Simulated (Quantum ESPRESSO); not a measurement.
# Which axis? Three views of YPO₄

YPO₄, tetragonal, space group I4₁/amd (No. 141), a = 6.856 Å and c = 5.987 Å. Cell and atoms were relaxed with PBEsol with D3(BJ) dispersion in Quantum ESPRESSO.

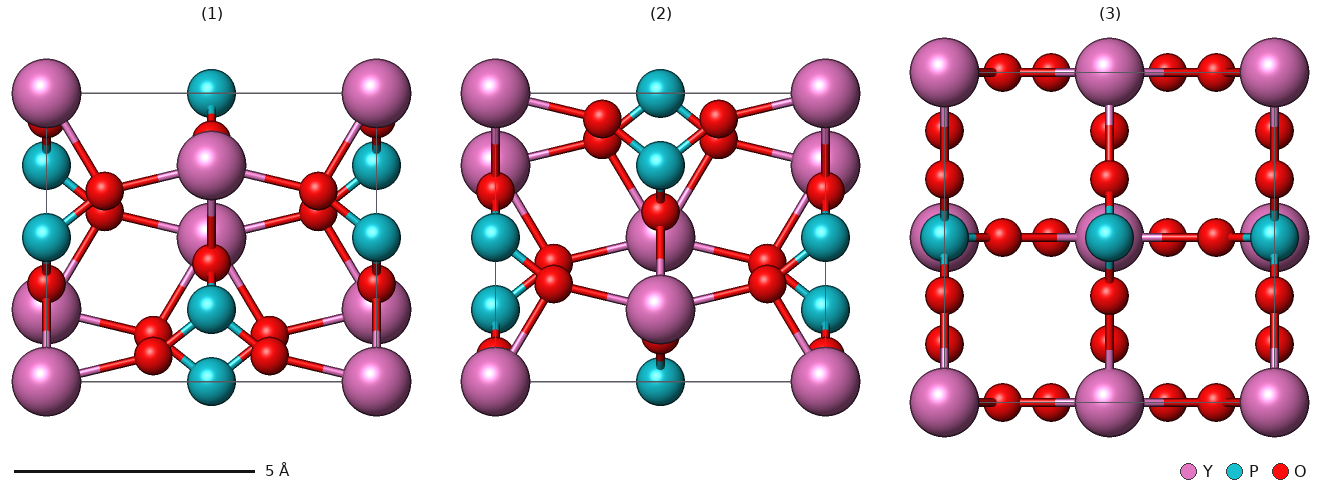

## Questions

1. Which panel looks down c?

## Answers

1. Panel (3). Down c the outline of a tetragonal cell is a square, 6.86 Å on a side. The other two show rectangles of 6.86 by 5.99 Å.

Atoms that lie behind one another merge in such a view: the 47 balls drawn show at 29 places down a, 29 places down b and 33 places down c.

The run (Quantum ESPRESSO's pw.x, cell relaxation, PBEsol+D3(BJ), YPO4, 12 atoms, k-mesh 4×4×4, cutoff 612.3 eV) took 3.1 min on 4 MPI ranks of Arm Neoverse V2, shared host.

[This study's Quantum ESPRESSO runs used version 7.5.]
